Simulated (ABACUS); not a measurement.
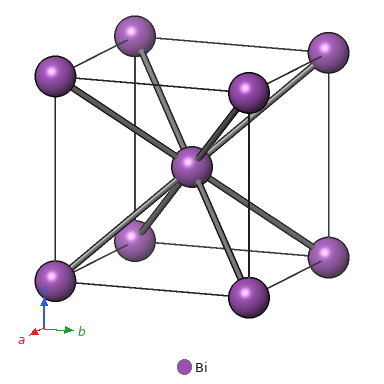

System: Bi, space group Im-3m (No. 229). The picture shows the conventional cell.

Starting cell:
```cif
data_structure
_symmetry_space_group_name_H-M 'P 1'
_symmetry_Int_Tables_number 1
_cell_length_a 3.4319
_cell_length_b 3.4319
_cell_length_c 3.4319
_cell_angle_alpha 109.471
_cell_angle_beta 109.471
_cell_angle_gamma 109.471
_cell_volume 31.12
loop_
_atom_site_label
_atom_site_type_symbol
_atom_site_fract_x
_atom_site_fract_y
_atom_site_fract_z
_atom_site_occupancy
Bi1 Bi 0.00000 0.00000 0.00000 1
```

How it was computed, with ABACUS 3.10.1: DFT in plane waves or numerical atomic orbitals with pseudopotentials, no spin polarisation; energies at scaled volumes of the given cell, shape and fractions fixed, counted from the fit's minimum, third-order Birch-Murnaghan fit. Level: B86bPBE.

- k mesh: 7×7×7
- occupations: Fermi–Dirac
- smearing width: 0.05 eV
- potentials: SG15 ONCV 1.2 PBE
- wave cutoff: 898 eV
- density cutoff: 3592 eV
- program settings: basis pw

Describe the result: the energy and pressure against volume. The volume takes the values 29.25, 30.49, 31.74, 32.98 Å³/atom.

A third-order Birch–Murnaghan fit gives V0 = 32.47 Å³/atom, B0 = 50.9 GPa and B′ = 4.5. The energy falls from 61.33 meV/atom at volume 29.25 Å³/atom to 1.27 meV/atom at 32.98 Å³/atom. The pressure falls from 6.74 GPa at volume 29.25 Å³/atom to −0.75 GPa at 32.98 Å³/atom, and changes sign near 32.5 Å³/atom.

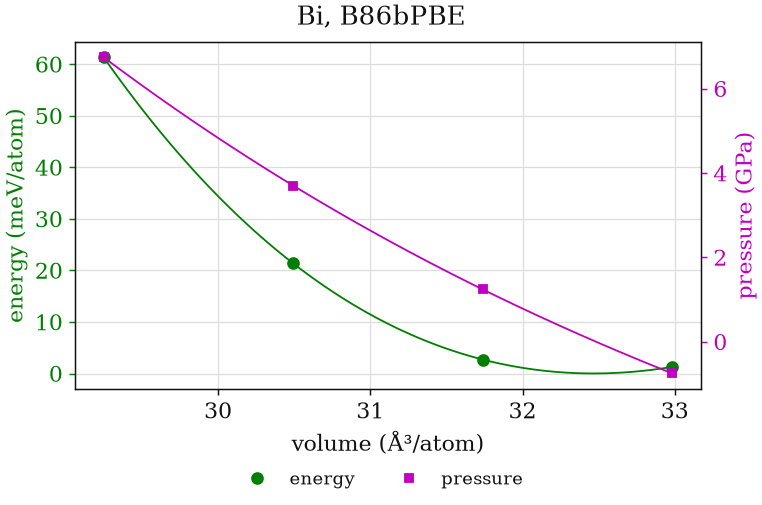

Caveats: spin-orbit coupling left out, heavy elements.

Cost: 4 of the runs behind this (B86bPBE equation of state) needed 4.6 to 4.8 s of wall time each, on 4 MPI ranks of Intel Xeon Platinum 8259CL (Skylake/Cascade Lake). The hosts were shared, so the times are rough.
